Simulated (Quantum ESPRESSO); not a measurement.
# Atomic motion in the optical modes of BAs

BAs in the hexagonal space group P6₃mc, a = 3.341 Å and c = 5.531 Å. Drawn are two of the zone-centre modes. The arrows give direction and relative size of each atom's displacement. Modes computed with LDA in Quantum ESPRESSO (a plane-wave cutoff of 544 eV and 9 × 9 × 4 k-points), at the computed lattice constants.

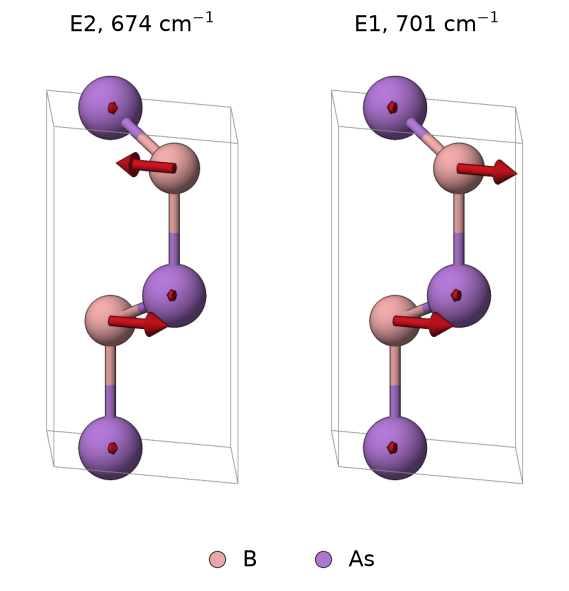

- The E2 mode at 674 cm⁻¹ is twofold, so the motion can also point elsewhere; in it B has 89 % of the kinetic energy. It absorbs no infrared light.
- The E1 mode at 701 cm⁻¹ is twofold, so the motion can also point elsewhere; in it B has 87 % of the kinetic energy. It absorbs infrared light.
- For polar vibrations these are the transverse frequencies; the longitudinal partner, which the crystal's own electric field lifts, lies higher.

This is not the usual form of BAs, which has the space group F4̄3m.

Wall times in the study that this comes from, which may hold more runs than are used here (LDA, BAs, 4 atoms, k-mesh 9×9×4, cutoff 40 Ry), on shared hosts:

| program | run | hardware | wall time |
| --- | --- | --- | --- |
| Quantum ESPRESSO's pw.x | SCF | 4 MPI ranks of Intel Xeon Platinum 8488C (Sapphire Rapids) | 5.4 s |
| Quantum ESPRESSO's ph.x | phonons by linear response | 4 MPI ranks of Intel Xeon Platinum 8488C (Sapphire Rapids) | 70 s |
| Quantum ESPRESSO's dynmat.x | zone-centre modes, IR and Raman | 1 thread of Intel Xeon Platinum 8488C (Sapphire Rapids) | 0.64 s |

Each time is that of one step. Some steps read the files of earlier runs, which need not all be listed here.

[This study's Quantum ESPRESSO runs used version 7.5.]
